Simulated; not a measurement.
# CaHBr (layers cut from the bulk crystal): the gap up the ladder of methods

What gap does each level of theory give for CaHBr (layers cut from the bulk crystal), and in what time?

Main program and level: unnamed code; density functionals, hybrids and G0W0, plane waves, PAW.

### 1. Starting point

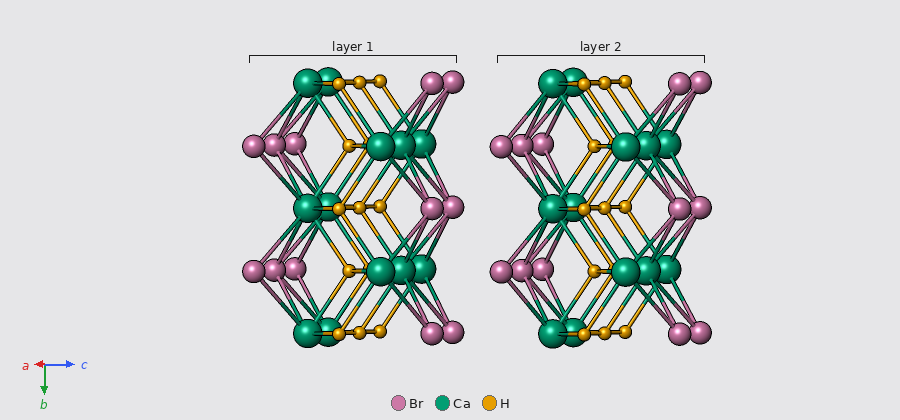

Start, viewed from the side, with the c axis across the page; bromine pink, calcium teal, hydrogen orange. 2×2×1 cells are drawn. Some periodic images of atoms are drawn too.

The cell holds 12 atoms: 4 Br, 4 Ca and 4 H. Its edges and angles: a = 3.758 Å, b = 3.758 Å, c = 48.500 Å, α = 90.0°, β = 90.0°, γ = 90.0°. It derives from CaHBr. Regions: layer 1, 6 atoms (2 Br, 2 Ca and 2 H); layer 2, 6 atoms (2 Br, 2 Ca and 2 H). Vacuum lies along c.

Structure file:

```cif
data_structure
_symmetry_space_group_name_H-M 'P 1'
_symmetry_Int_Tables_number 1
_cell_length_a 3.7578
_cell_length_b 3.7578
_cell_length_c 48.5000
_cell_angle_alpha 90.000
_cell_angle_beta 90.000
_cell_angle_gamma 90.000
_cell_volume 684.89
loop_
_atom_site_label
_atom_site_type_symbol
_atom_site_fract_x
_atom_site_fract_y
_atom_site_fract_z
_atom_site_occupancy
Br1 Br 0.00000 0.50000 0.36958 1
Ca2 Ca 0.50000 0.00000 0.39701 1
H3 H 0.50000 0.50000 0.42306 1
H4 H 0.00000 0.00000 0.42306 1
Ca5 Ca 0.00000 0.50000 0.44918 1
Br6 Br 0.50000 0.00000 0.47505 1
Br7 Br 0.00000 0.50000 0.52495 1
Ca8 Ca 0.50000 0.00000 0.55082 1
H9 H 0.50000 0.50000 0.57694 1
H10 H 0.00000 0.00000 0.57694 1
Ca11 Ca 0.00000 0.50000 0.60299 1
Br12 Br 0.50000 0.00000 0.63042 1
```

The structure was relaxed with PBEsol-D3(BJ). At the settings of the band run the largest force is still 0.07 eV/Å. The runs that relaxed it are not among those shown. The Coulomb interaction is cut off across the vacuum.

The logs state that the PAW files were generated under PBE.

### 2. PBEsol on the 6×6×1 mesh

Levels along a band path and on the mesh show where this functional puts the band edges.

This step: DFT, PBEsol, plane waves, PAW; PAW set soft_1.

input.yaml reads:

```yaml
crystal:
  lattice:
    - [3.7578415835, 0.0, 0.0]
    - [0.0, 3.7578415835, 0.0]
    - [0.0, 0.0, 48.5]
  atoms:
    - { symbol: Br, position: [0.0, 0.5, 0.3695835134] }
    - { symbol: Ca, position: [0.5, 0.0, 0.3970131459] }
    - { symbol: H, position: [0.5, 0.5, 0.4230615292] }
    - { symbol: H, position: [0.0, 0.0, 0.4230615292] }
    - { symbol: Ca, position: [0.0, 0.5, 0.4491791566] }
    - { symbol: Br, position: [0.5, 0.0, 0.4750535833] }
    - { symbol: Br, position: [0.0, 0.5, 0.5249464167] }
    - { symbol: Ca, position: [0.5, 0.0, 0.5508208434] }
    - { symbol: H, position: [0.5, 0.5, 0.5769384708] }
    - { symbol: H, position: [0.0, 0.0, 0.5769384708] }
    - { symbol: Ca, position: [0.0, 0.5, 0.6029868541] }
    - { symbol: Br, position: [0.5, 0.0, 0.6304164866] }
  periodic: [true, true, false]
kpoints:
  mp_grid: { grid: [6, 6, 1] }
  band_path:
    path: [[0, 0, 0], [0.5, 0, 0], [0.5, 0.5, 0], [0, 0.5, 0], [0, 0, 0]]
    npoints: 10
hamiltonian:
  xc: pbesol
  pseudopotentials: { kind: paw, paw: { folder: soft_1 }, xc_functional: pbe }
scf:
  occupations: { method: fermi_dirac, width: 0.02 }
  n_extra_bands: 8
output:
  eigenvalues: true
  forces: true
  stress: true
  write_density: true
  write_potential: true
  elf: true
  volumetric_format: npy
```

Run with:

```bash
> dft run input.yaml --threads 2 --pin off --max-ram 92160MiB --backend cuda --events-out ev --progress --plain --runs-dir out --devices 1 --max-vram 13GiB
```

Numbers of over 12 decimals in the logs are rounded to 6 here.

Log:

```text
scf.n_extra_bands = 8 over 36 filled bands (N_el = 72.0): the run solves 44 bands
GPUs: using 1 of 1 available (devices: 1).
Engine: dft, x86_64-unknown-linux-gnu
Pseudopotentials: kind: paw
Pseudopotential: Br, paw, valence charge 7, recommended cutoff 420 eV (normal), soft_1/Br.paw
Pseudopotential: Ca, paw, valence charge 10, recommended cutoff 420 eV (normal), soft_1/Ca.paw
Pseudopotential: H, paw, valence charge 1, recommended cutoff 420 eV (normal), soft_1/H.paw
Functional definition: PBEsol
  exchange = pbesol_x
  correlation = pbesol_c
device memory: the entry about to start is reckoned to put 4.4 GiB on a device that reports 38.4 GiB free (of which the cap on the GPU budget leaves the run 13.0 GiB)
GPU FFT provider: cuFFT
GPU libraries: cuBLAS 13.8.2, cuFFT 12.4.0, cuSOLVER 12.3.4
Crystal: 12 atoms, lattice volume = 684.887 Å³
Basis set: ecut = 420 eV, 13363 PW (Γ), exchange–correlation on 54×54×720 points (8 copies of the dense FFT grid, shifted against one another)
Bands: 44, of which v1, the nominal top of the filled ones, is band 36 counted from 1 (35 counted from 0)
Symmetry: 16 space group operations
Space group: P4/nmm (ITA 129), of the structure as read, at distance tolerance 8.8e-5 Å
k-points: 10 of 36
Non-local potential: Br, projectors of the file, l = 0: 2, l = 1: 2, l = 2: 2
Non-local potential: Ca, projectors of the file, l = 0: 3, l = 1: 2, l = 2: 2
Non-local potential: H, projectors of the file, l = 0: 2, l = 1: 1
PAW form: soft (Blöchl's): semilocal exchange-correlation on the pseudo side does not see the compensation charge
PAW frozen core: Br, regenerated for the run's functional, and the local potential with it (the file was generated under x = pbe(κ = 0.804, μ = 0.219515), c = pbe(β = 0.066725))
PAW frozen core: Ca, regenerated for the run's functional, and the local potential with it (the file was generated under x = pbe(κ = 0.804, μ = 0.219515), c = pbe(β = 0.066725))
PAW one-centre angular grid: Br, 110 points (default); XC on 64 Gauss nodes
PAW one-centre angular grid: Ca, 110 points (default); XC on 64 Gauss nodes
PAW one-centre angular grid: H, 110 points (default); XC on 64 Gauss nodes
Initial density: superposition of atomic densities (neutral atoms: chi_scale 0, normalization atom)
Initial wavefunctions: pseudopotential atomic-orbital guess
GPU buffer pool allocated for 262440 grid points (all kernels)
GPU transforms: local potential and band sums: pruned to the plane-wave sphere, on 25×25×360
Functional: x = pbesol(κ = 0.804, μ = 0.123457), c = pbesol(β = 0.046)
SCF iter   1: F=—  HF=-18202.324606 eV  |F-HF|=—  |Δ(HF+E_count)|=         —  Δρ=2.51e-2  dr2=8.47e0  ethr=3.10e-3  ⟨swp⟩=26.9  Hψ=4265  notcnv=0
preconditioner: auto → Resta (q_TF=auto, 1.874 Å⁻¹)  ε∞=2.0  [insulator: Δε(μ)=3.633 eV  Ē_g=8.916 eV  σ=0.020 eV  W_gap=1.00  n_scr=80 (ndim 8)  ℏωp=9.0 eV  f_vac=0.660  D(μ)=0.00/eV (n_scr^D=0)  ε∞_Penn≈2.0  vacuum switching on, ρ_ref=5.8e-3 e/Å³]
SCF iter   2: F=—  HF=-18199.994715 eV  |F-HF|=—  |Δ(HF+E_count)|=    2.33e0  Δρ=9.71e-3  dr2=7.81e-1  ethr=3.10e-3  ⟨swp⟩=4.6  Hψ=876  notcnv=0  defer=36
SCF iter   3: F=—  HF=-18199.807173 eV  |F-HF|=—  |Δ(HF+E_count)|=   1.88e-1  Δρ=2.62e-3  dr2=6.40e-2  ethr=1.08e-3  ⟨swp⟩=3.0  Hψ=827  notcnv=0  defer=36
SCF iter   4: F=—  HF=-18199.819093 eV  |F-HF|=—  |Δ(HF+E_count)|=   1.19e-2  Δρ=1.04e-3  dr2=5.21e-3  ethr=8.89e-5  ⟨swp⟩=4.1  Hψ=851  notcnv=0  defer=36
SCF iter   5: F=—  HF=-18199.823816 eV  |F-HF|=—  |Δ(HF+E_count)|=   4.72e-3  Δρ=2.22e-4  dr2=1.36e-3  ethr=7.24e-6  ⟨swp⟩=3.7  Hψ=919  notcnv=0  defer=36
SCF iter   6: F=—  HF=-18199.823773 eV  |F-HF|=—  |Δ(HF+E_count)|=   4.34e-5  Δρ=5.76e-5  dr2=7.02e-5  ethr=1.89e-6  ⟨swp⟩=3.2  Hψ=807  notcnv=0  defer=36
SCF iter   7: F=—  HF=-18199.823594 eV  |F-HF|=—  |Δ(HF+E_count)|=   1.79e-4  Δρ=2.27e-5  dr2=3.12e-6  ethr=9.75e-8  ⟨swp⟩=3.1  Hψ=867  notcnv=0  defer=36
SCF iter   8: F=—  HF=-18199.823600 eV  |F-HF|=—  |Δ(HF+E_count)|=   5.87e-6  Δρ=6.12e-6  dr2=3.89e-7  ethr=4.34e-9  ⟨swp⟩=3.0  Hψ=891  notcnv=0  defer=36
SCF iter   9: F=-18199.823600 eV  HF=-18199.823600 eV  |F-HF|=1.13e-8  |Δ(HF+E_count)|=   5.75e-7  Δρ=1.30e-6  dr2=1.19e-8  ethr=1.39e-10  ⟨swp⟩=31.6  Hψ=5421  notcnv=0
SCF 1 converged in 9 iterations: F = -18199.823600 eV  dr2 = 1.19e-8
[...]
device memory: the entry about to start is reckoned to put 3.3 GiB on a device that reports 38.8 GiB free (of which the cap on the GPU budget leaves the run 13.0 GiB)
NSCF: frozen V_eff on 41 k-points
SCF converged after 9 iterations
Free energy (F): -18199.823600 eV
Harris-Foulkes:  -18199.823600 eV  (|F-HF|=1.13e-8)
Internal energy: -18199.823600 eV  (E = F + TS)
E sigma→0 (E₀):  -18199.823600 eV
Fermi energy:    -4.765801 eV
--- Per-component energies (eV) ---
  E_band       = -1422.138419
  E_kinetic    = 1605.385895
  E_local      = -245144.424774  (includes V_loc(G=0)·N_el)
  E_nonlocal   = 573.926189
  E_hartree    = 121489.732143
  E_xc         = -1327.813988
  E_vxc        = -1122.735260  (∫ρ·V_xc dr)
  E_paw        = -12452.520046  (= ΣΔE_a)
  E_vpaw       = -313.740097  (= ΣTr[D̂ρ^β])
  E_aug_tail   = -0.003794  (compensation charges beyond the density's cutoff)
  E_ewald      = 117055.050514
  E_core_change = 0.844261  (= ΣΔE_core)
  E_smearing   = -0.000000  (= −TS)
  E_closure    = 0.000000  (closes the sum)
  Σ components = -18199.823600   (vs F -18199.823600, Δ=0.00e0)
--- Forces (eV/Å), atoms counted from 1 ---
  atom   1  Br    -0.00000000     0.00000000    -0.06973730
  atom   2  Ca     0.00000000     0.00000000    -0.06667543
  atom   3  H      0.00000000     0.00000000    -0.00419789
  atom   4  H      0.00000000     0.00000000    -0.00419789
  atom   5  Ca     0.00000000     0.00000000    -0.02986512
  atom   6  Br     0.00000000     0.00000000     0.00688237
  atom   7  Br     0.00000000     0.00000000    -0.00688237
  atom   8  Ca     0.00000000     0.00000000     0.02986512
  atom   9  H      0.00000000     0.00000000     0.00419789
  atom  10  H      0.00000000     0.00000000     0.00419789
  atom  11  Ca     0.00000000     0.00000000     0.06667543
  atom  12  Br     0.00000000     0.00000000     0.06973730
  max |Σ_I F_I| component: 0.00e0 eV/Å
--- 2D stress c σ (N/m, compression-positive) ---
        2.741583       0.000000       0.000000
        0.000000       2.741583       0.000000
        0.000000       0.000000       0.000000
  P = ½ c Tr σ = 2.7416 N/m
--- Band table (eV; the first three rows and the last of 10) ---
  k-point 0: bands = [... 32 lower, -7.4511, -6.8614, -6.8549, -6.8151, -2.8227, -2.7084, -2.0524, -1.9695 (-1.9695°), ... 4 higher]
  k-point 1: bands = [... 32 lower, -7.1495, -6.9536, -6.8248, -6.7369, -2.3998, -2.3029, -2.1447, -1.8063, ... 4 higher]
  k-point 2: bands = [... 32 lower, -7.2427, -7.2325, -6.9474, -6.8766, -2.3024, -2.0286, -1.8746, -1.8234, ... 4 higher]
  k-point 9: bands = [... 32 lower, -7.7231, -7.7231, -7.6829, -7.6829, -2.4696, -2.4696, -1.8768, -1.8768, ... 4 higher]
  ° read free of the cell's end (the report's vacuum.weakly_bound_levels)
```

Run time: 10 s. Hardware: 1 × NVIDIA H100 80GB HBM3 (shared by 6 runs) with 2 threads of AMD EPYC 7R13 (Zen 3), shared host; peak memory 1.2 GiB.

The column dr2 measures how far the density is from self-consistency, as an energy; F and HF (Harris–Foulkes) agree once it is small.

Numbers from this step:

- filled bands: 36
- gap: 3.914 eV
- valence top at: k = (0.000, 0.167, 0.000)
- conduction bottom at: Γ
- least direct gap: 3.992 eV
- cell height: 48.5 Å
- thickness between outer atoms: 12.65 Å
- ionisation potential (top face): 6.737 eV
- electron affinity (top face): 2.823 eV

Over mesh and path the gap is 3.914 eV, from k = (0.000, 0.167, 0.000) to k = Γ. The least direct gap found is 3.992 eV, at k = Γ.

### 3. PBEsol+SOC on the 6×6×1 mesh

This run has two-component orbitals with spin-orbit coupling.

This step: DFT, PBEsol with spin-orbit coupling, plane waves, PAW; PAW set soft_1.

input.yaml, as its differences from that of step 2:

```diff
@@ -22,10 +22,18 @@
   band_path:
-    path: [[0, 0, 0], [0.5, 0, 0], [0.5, 0.5, 0], [0, 0.5, 0], [0, 0, 0]]
-    npoints: 10
+    path:
+      - [0.0, 0.0, 0.0]
+      - [0.5, 0.0, 0.0]
+      - [0.5, 0.5, 0.0]
+      - [0.0, 0.5, 0.0]
+      - [0.0, 0.1666666667, 0.0]
+    npoints: 1
 hamiltonian:
   xc: pbesol
-  pseudopotentials: { kind: paw, paw: { folder: soft_1 }, xc_functional: pbe }
+  pseudopotentials: { kind: paw_fr, paw: { folder: soft_1 }, xc_functional: pbe }
 scf:
-  occupations: { method: fermi_dirac, width: 0.02 }
-  n_extra_bands: 8
+  occupations: { method: fixed }
+  n_extra_bands: 16
+magnetization:
+  noncollinear: true
+  spin_orbit: true
 output:
```

Log:

```text
[...]
GPUs: using 1 of 1 available (devices: 1).
[...]
non-collinear run that drives no moment, with spin-orbit: no starting moment large enough to seed its density (crystal.atoms[].spin), no starting occupations that ask for one, no magnetisation constraint and no magnetic field, so the semilocal B_xc is pinned to zero
[...]
GPU FFT provider: cuFFT
GPU libraries: cuBLAS 13.8.2, cuFFT 12.4.0, cuSOLVER 12.3.4
Crystal: 12 atoms, lattice volume = 684.887 Å³
Basis set: ecut = 420 eV, 13363 PW (Γ), exchange–correlation on 54×54×720 points (8 copies of the dense FFT grid, shifted against one another)
Bands: 88, of which v1, the nominal top of the filled ones, is band 72 counted from 1 (71 counted from 0)
Symmetry: 16 space group operations + 16 with time reversal
[...]
k-points: 10 of 36
[...]
atom  10  H      0.00000000     0.00000000     0.00419368
  atom  11  Ca     0.00000000     0.00000000     0.06541990
  atom  12  Br     0.00000000     0.00000000     0.07104697
  max |Σ_I F_I| component: 2.02e-28 eV/Å
--- 2D stress c σ (N/m, compression-positive) ---
        2.752315       0.000000       0.000000
        0.000000       2.752315       0.000000
        0.000000       0.000000       0.000000
  P = ½ c Tr σ = 2.7523 N/m
--- Band table (eV; the first three rows and the last of 10) ---
  k-point 0: bands = [... 68 lower, -6.8534, -6.8534, -6.7638, -6.7638, -2.8214, -2.8214, -2.7070, -2.7070, ... 12 higher]
  k-point 1: bands = [... 68 lower, -6.8174, -6.8174, -6.7066, -6.7066, -2.3986, -2.3986, -2.3019, -2.3019, ... 12 higher]
  k-point 2: bands = [... 68 lower, -6.9219, -6.9219, -6.8553, -6.8553, -2.3010, -2.3010, -2.0274, -2.0274, ... 12 higher]
  k-point 9: bands = [... 68 lower, -7.6800, -7.6800, -7.6800, -7.6800, -2.4684, -2.4684, -2.4684, -2.4684, ... 12 higher]
  ° read free of the cell's end (the report's vacuum.weakly_bound_levels)
[key lines of the parts left out:]
SCF converged after 10 iterations
Magnetization: |M| = 0.0000 μB,  M = (+0.0000, +0.0000, +0.0000) μB
Free energy (F): -18201.366311 eV
Fermi energy:    -6.706605 eV
```

It took 15 s on 1 × NVIDIA H100 80GB HBM3 (shared by 6 runs) with 2 threads; peak memory 1.7 GiB.

Numbers from this step:

```yaml
gap: 3.885 eV
valence_top_at: k = (0.000, 0.167, 0.000)
conduction_bottom_at: Γ
least_direct_gap: 3.942 eV
cell_height: 48.5 Å
thickness_between_outer_atoms: 12.65 Å
ionisation_potential_top_face: 6.707 eV
electron_affinity_top_face: 2.821 eV
```

Over mesh and listed points the gap is 3.885 eV, from k = (0.000, 0.167, 0.000) to k = Γ. The least direct gap found is 3.942 eV, at k = Γ. PBEsol+SOC against PBEsol: 3.885 − 3.914 = −0.029 eV, with the same mesh, set of files (read in its fully relativistic form for the spin-orbit run) and cutoff, and both edges at the same k points. The spin-orbit run sees mesh and listed points alone, so its gap is an upper bound: the coupling can move an edge off these points, and the change over the zone, its sign included where it is small, is not known.

### 4. HSE06 on the 6×6×1 mesh

HSE06 mixes in a quarter of exact exchange at short range.

This step: DFT, HSE06, plane waves, PAW; PAW set soft_1.

input.yaml, as its differences from that of step 3:

```diff
@@ -30,17 +30,8 @@
 hamiltonian:
-  xc: pbesol
-  pseudopotentials: { kind: paw_fr, paw: { folder: soft_1 }, xc_functional: pbe }
+  xc: hse06
+  pseudopotentials: { kind: paw, paw: { folder: soft_1 } }
 scf:
   occupations: { method: fixed }
-  n_extra_bands: 16
-magnetization:
-  noncollinear: true
-  spin_orbit: true
+  n_extra_bands: 8
 output:
   eigenvalues: true
-  forces: true
-  stress: true
-  write_density: true
-  write_potential: true
-  elf: true
-  volumetric_format: npy
```

Log:

```text
[...]
GPUs: using 1 of 1 available (devices: 1).
[...]
davidson cushion auto → on  (no smearing: the cushion is to keep the highest requested band from converging to the state above it; pin scf.eigensolver.cushion to override)
[...]
GPU FFT provider: cuFFT
GPU libraries: cuBLAS 13.8.2, cuFFT 12.4.0, cuSOLVER 12.3.4
Crystal: 12 atoms, lattice volume = 684.887 Å³
Basis set: ecut = 420 eV, 13363 PW (Γ)
[...]
k-point 0: bands = [... 32 lower, -8.2793, -7.6226, -7.6185, -7.6139, -2.2334, -2.0933, -1.4641, -1.4461, ... 4 higher]
  k-point 1: bands = [... 32 lower, -7.9881, -7.7651, -7.6182, -7.5353, -1.7869, -1.6656, -1.5058, -1.1437, ... 4 higher]
  k-point 2: bands = [... 32 lower, -8.1057, -8.0777, -7.7835, -7.6924, -1.6584, -1.3735, -1.2063, -1.1593, ... 4 higher]
  k-point 9: bands = [... 32 lower, -8.6873, -8.6873, -8.6299, -8.6299, -1.9301, -1.9301, -1.3165, -1.3165, ... 4 higher]
  the weakly bound empty levels are not read free of the cell's end (exact_exchange)
[key lines of the parts left out:]
Free energy (F): -18491.150679 eV
Fermi energy:    -7.535336 eV
```

Run time: 62 s. Hardware: 1 × NVIDIA H100 80GB HBM3 (shared by 6 runs) with 2 threads; peak memory 1.9 GiB.

Numbers from this step:

```yaml
gap: 5.302 eV
valence_top_at: k = (0.000, 0.167, 0.000)
conduction_bottom_at: Γ
least_direct_gap: 5.381 eV
ionisation_potential_top_face: 7.535 eV
electron_affinity_top_face: 2.233 eV
exact_exchange_fraction: 0.25
```

Over mesh and listed points the gap is 5.302 eV, from k = (0.000, 0.167, 0.000) to k = Γ. The least direct gap found is 5.381 eV, at k = Γ. HSE06 against PBEsol: 5.302 − 3.914 = +1.388 eV, with the same mesh, files and cutoff, and both edges at the same k points.

[end of part 1 of 2]

[Paths, hosts, dates, memory and timing lines, banners, echoed tables and standing remarks are left out of the program output.]

[Logs are printed without paths, hosts, clocks, repeated set-up lines and the standing remarks that a program may print on its own settings, such as how far it seeks lower states.]

[Runs of the session that timed out or met a known fault of the program may be left out.]

[Cells called generated may have been cut or substituted from an entry of the Crystallography Open Database or the Materials Project.]

[Hosts, paths, dates, database ids (printed as entryN), source tags and the programs' standing remarks are cut or masked in the printed files.]
